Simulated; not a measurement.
## Single-point calculation of Y

- system: Y (P6₃/mmc, 2 atoms in the cell)
- method: DFT PBE, scalar-relativistic, plane waves, PAW, no spin polarisation

The structure derives from an entry of the Crystallography Open Database. It belongs to a series of runs on one base structure; here: strain -0.040 along x and y, +0.000 along z, atoms carried along. Figures and captions count atoms from 1; the log counts them from 0 in places.

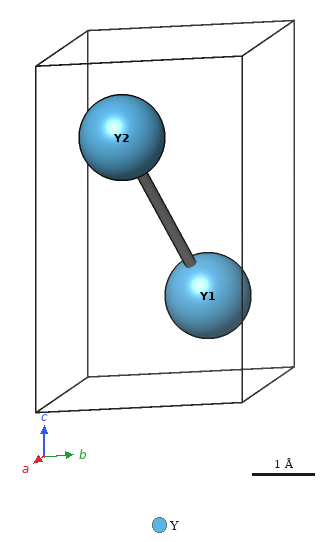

Fig. 1: The input geometry (ball-and-stick view of the cell of the calculation, seen slightly off an axis; atoms are numbered from 1 in the order of the input). An atom can appear more than once, as a periodic image. Near neighbours in the periodic cell (some may lie outside the picture): Y has 12 Y at 3.51 Å.

## Input
```yaml
crystal:
  lattice:
    - [3.5054392676, 0.0, 0.0]
    - [-1.7527196338, 3.0357994572, 0.0]
    - [0.0, 0.0, 5.7474]
  atoms:
    - { symbol: "Y", position: [0.3333333333, 0.6666666667, 0.25] }
    - { symbol: "Y", position: [0.6666666667, 0.3333333333, 0.75] }
basis:
  ecutwfc: 420
kpoints:
  mp_grid: { grid: [18, 18, 8] }
hamiltonian:
  xc: pbe
scf:
  occupations: { method: gaussian, width: 0.15 }
output:
  forces: true
  stress: true
  eigenvalues: true
  write_density: true
  write_potential: true
  elf: true
  volumetric_format: npy
```

Launched with:
```bash
dft run input.yaml --threads 1 --pin off --max-ram 2560MiB --backend cpu --events-out ev --progress --plain --runs-dir out
```

## What the program printed
```
Engine: dft, x86_64-unknown-linux-gnu
Pseudopotentials: kind: paw
Pseudopotential: Y, paw, valence charge 11, recommended cutoff 420 eV (normal), Y.paw
Functional definition: PBE
  parameter kappa = 0.804
  parameter beta = 0.06672455060314922
  exchange = pbe_x(kappa = kappa, mu = beta*pi^2/3)
  correlation = pbe_c(beta = beta)
Crystal: 2 atoms, lattice volume = 61.163 Å³
Basis set: ecut = 420 eV, 1189 PW (Γ), exchange–correlation on 48×48×80 points (8 copies of the dense FFT grid, shifted against one another)
Bands: 15, of which v1, the nominal top of the filled ones, is band 11 counted from 1 (10 counted from 0)
Symmetry: 24 space group operations
Space group: P63/mmc (ITA 194), of the structure as read, at distance tolerance 3.9e-5 Å
k-points: 185 of 2592
Non-local potential: Y, projectors of the file, l = 0: 3, l = 1: 2, l = 2: 2, l = 3: 1
PAW form: soft (Blöchl's): semilocal exchange-correlation on the pseudo side does not see the compensation charge
PAW one-centre angular grid: Y, 590 points (default); XC on 64 Gauss nodes
Initial density: superposition of atomic densities (neutral atoms: chi_scale 0, normalization atom), corrected by the library's trained network
Initial wavefunctions: pseudopotential atomic-orbital guess
Functional: x = pbe(κ = 0.804, μ = 0.2195149727645171), c = pbe(β = 0.06672455060314922)
SCF iter   1: F=—  HF=-7697.293471 eV  |F-HF|=—  |Δ(HF+E_count)|=         —  Δρ=1.52e-3  dr2=1.01e-3  ethr=1.77e-3  ⟨swp⟩=4.5  Hψ=12044  notcnv=0
preconditioner: auto → Kerker (q_TF=auto, 2.301 Å⁻¹)  [metal: Δε(μ)=0.005 eV  Ē_g=2.623 eV  σ=0.150 eV  W_gap=0.02  n_scr=10 (ndim 8)  ℏωp=11.6 eV  f_vac=0.000  D(μ)=4.07/eV (n_scr^D=36)]
SCF iter   2: F=—  HF=-7697.293689 eV  |F-HF|=—  |Δ(HF+E_count)|=   2.17e-4  Δρ=9.92e-4  dr2=4.35e-4  ethr=4.57e-6  ⟨swp⟩=2.4  Hψ=6711  notcnv=0
SCF iter   3: F=—  HF=-7697.293941 eV  |F-HF|=—  |Δ(HF+E_count)|=   2.52e-4  Δρ=2.38e-4  dr2=3.86e-5  ethr=1.98e-6  ⟨swp⟩=2.1  Hψ=3605  notcnv=0
SCF iter   4: F=—  HF=-7697.293922 eV  |F-HF|=—  |Δ(HF+E_count)|=   1.86e-5  Δρ=1.43e-4  dr2=9.75e-6  ethr=1.76e-7  ⟨swp⟩=1.9  Hψ=4021  notcnv=0
iter 5 did not close the SCF: its close was put off for the readings that it lacked (scf_convergence_deferred on its scf_iter line)
SCF iter   5: F=-7697.293920 eV  HF=-7697.293920 eV  |F-HF|=5.44e-8  |Δ(HF+E_count)|=   2.05e-6  Δρ=1.29e-5  dr2=5.14e-8  ethr=4.43e-8  ⟨swp⟩=2.1  Hψ=4556  notcnv=0
SCF iter   6: F=-7697.293920 eV  HF=-7697.293920 eV  |F-HF|=7.81e-9  |Δ(HF+E_count)|=   5.92e-8  Δρ=5.27e-6  dr2=1.25e-8  ethr=2.34e-10  ⟨swp⟩=4.8  Hψ=14981  notcnv=0
SCF 1 converged in 6 iterations: F = -7697.293920 eV  dr2 = 1.25e-8
  greatest PAW one-centre occupation: 0.994 electrons in one spin orbital (limit 2), on the Y atom at site 1 (counted from 0), in its partial waves of l = 0
```

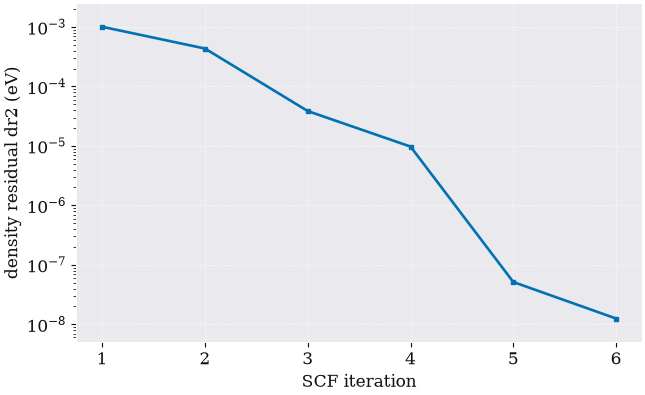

Fig. 2: Convergence of the self-consistent field: density residual dr2 against the SCF iteration. The residual falls at every step.

```
SCF converged after 6 iterations
Free energy (F): -7697.293920 eV
Harris-Foulkes:  -7697.293920 eV  (|F-HF|=7.81e-9)
Internal energy: -7697.248154 eV  (E = F + TS)
E sigma→0 (E₀):  -7697.271037 eV
Entropy (-TS):   -0.045766 eV (-22.883 meV/atom)
Fermi energy:    10.185183 eV
--- Per-component energies (eV) ---
  E_band       = -222.581824
  E_kinetic    = 611.785843
  E_local      = -1175.695562  (includes V_loc(G=0)·N_el)
  E_nonlocal   = 100.679789
  E_hartree    = 372.931354
  E_xc         = -346.868409
  E_vxc        = -398.433983  (∫ρ·V_xc dr)
  E_paw        = -5650.892144  (= ΣΔE_a)
  E_vpaw       = -106.777041  (= ΣTr[D̂ρ^β])
  E_aug_tail   = 0.000006  (compensation charges beyond the density's cutoff)
  E_ewald      = -1609.189031
  E_smearing   = -0.045766  (= −TS)
  E_closure    = 0.000000  (closes the sum)
  Σ components = -7697.293920   (vs F -7697.293920, Δ=0.00e0)
--- Forces (eV/Å), atoms counted from 1 ---
  atom   1  Y     -0.00000000    -0.00000000     0.00000000
  atom   2  Y     -0.00000000     0.00000000    -0.00000000
  max |Σ_I F_I| component: 2.78e-17 eV/Å
--- Stress (GPa, compression-positive) ---
        4.177810       0.000000       0.000000
        0.000000       4.177810      -0.000000
        0.000000      -0.000000       1.182993
  P = ⅓ Tr σ = 3.1795 GPa (31.795 kbar)
--- Band table (eV; the first three rows and the last of 185) ---
  k-point 0: bands = ["-32.3007", "-32.2162", "-12.6513", "-12.0483", "-12.0483", "-11.9619", "-11.9602", "-11.9602", "5.4180", "8.1584", "10.9876", "11.9846", "12.0553", "12.0553", "12.6302"]
  k-point 1: bands = ["-32.2975", "-32.2195", "-12.6266", "-12.0449", "-12.0449", "-11.9899", "-11.9636", "-11.9636", "5.5213", "8.0888", "10.8987", "11.8891", "12.0165", "12.0165", "12.5566"]
  k-point 2: bands = ["-32.2885", "-32.2287", "-12.5556", "-12.0686", "-12.0355", "-12.0355", "-11.9732", "-11.9732", "5.8201", "7.8460", "10.7601", "11.6327", "11.9579", "11.9579", "12.3804"]
  k-point 184: bands = ["-32.1932", "-32.1932", "-12.5119", "-12.5119", "-12.3780", "-12.3780", "-12.0852", "-12.0852", "9.7829", "9.7829", "9.7927", "9.7927", "10.6831", "10.6831", "12.9517"]
```

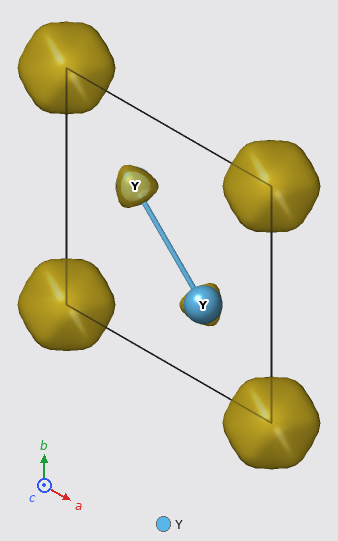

Fig. 3: Isosurface of the ELF at 0.6 (yellow), seen along the c axis. Core shells and regions of very low density are left out. Sticks mark near contacts. The outline is the cell set on symmetry axes. Values along the shortest contacts: Y–Y (3.51 Å): the ELF is about 0.20 at the midpoint (no shared electron pair). In a PAW calculation such maps are meaningful between the atoms, not at the nuclei.

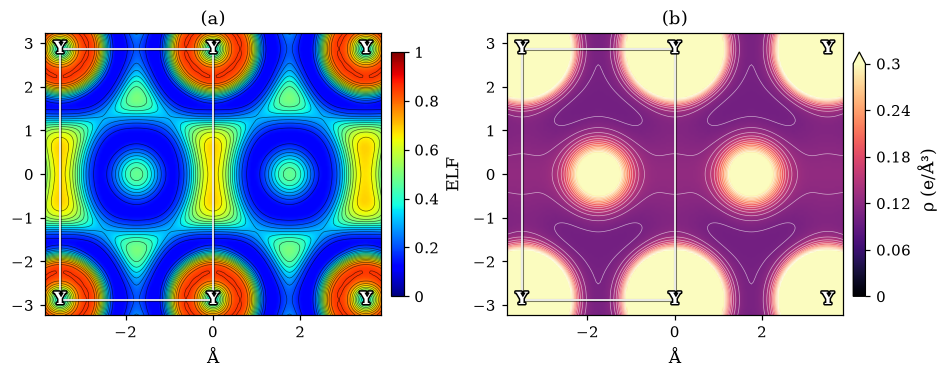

Fig. 4: (a) ELF; (b) valence pseudo-density on the (100) plane of the conventional cell. Atoms in the plane: Y. Y–Y (3.51 Å): ρ is about 0.11 e/Å³ halfway; the ELF is about 0.20 at the midpoint (no shared electron pair). Away from the nuclei the density in this plane falls to 0.1 e/Å³ at its lowest.  The strong features right at Y lie inside the PAW spheres (semicore, d or f shells) and say nothing about bonding.

## Key numbers

| quantity | value |
| --- | --- |
| outcome | converged |
| space group (tolerance 0.01 Å) | P6₃/mmc (194) |
| electrons treated | 22 |
| free energy | −7697.2939 eV |
| Fermi energy | 10.185 eV |
| gap on the k-point mesh | none (metallic) |
| pressure | 3.18 GPa |
| largest force (length of the vector) | under 0.001 eV/Å |
| hardware | 1 thread of Oxide Virtual Turin-like (Zen 5), 32 GiB of memory available, shared host |
| wall time | 5.3 s |
| peak memory | 0.46 GiB |
